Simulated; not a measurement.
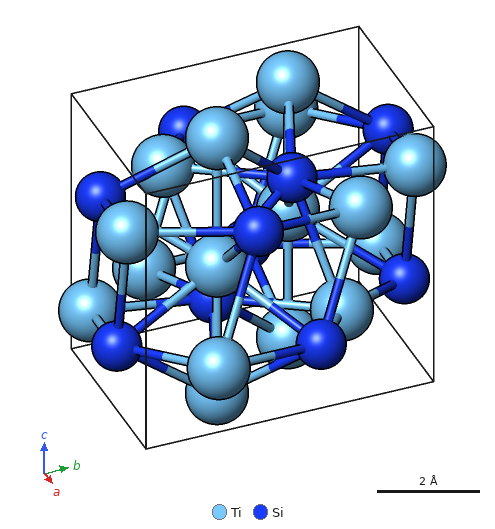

The structure above is drawn in ball-and-stick style and viewed slightly off an axis. The box is the conventional unit cell; atoms on or close to its faces, edges and corners are drawn wherever they repeat. Cell: a = 7.563 Å, b = 7.563 Å, c = 5.230 Å, α = 90.00°, β = 90.00°, γ = 120.00°.

Summary of the structure:

- It has the composition Ti₅Si₃.
- It is primitive hexagonal, space group P6_3/mcm (No. 193).
- One cell contains 10 Ti, 6 Si, 16 atoms in all.
- Si is linked to nine Ti at about 2.6 to 2.8 Å. Ti takes two kinds of site: 4d with six Si and two Ti (about 2.7 Å to Si, 2.6 Å to Ti); 6g with five Si at about 2.6 to 2.8 Å. Not all metal-metal contacts are counted.
- The bonds build a three-dimensional framework.

The structure comes from a structure as deposited in the Crystallography Open Database. The cell was then strained or its atoms displaced on purpose. The atoms were relaxed in a fixed cell with DFT, PBE, plane-wave PAW, scalar-relativistic, frozen cores.

At this level of theory the cell isn't at rest (stretched, at -6 GPa), so its distances can differ from those at equilibrium, the more so the softer the solid.

Cost: the run behind this (16 atoms in its input) needed 27 s of wall time on 4 threads of Intel Xeon 6975P-C (Granite Rapids), with a peak memory of 1.2 GiB. Command: `dft run input.yaml --threads 4 --pin off --max-ram 8192MiB --backend cpu --events-out ev --progress --plain --runs-dir out`. The host was shared, and the program was a development build.
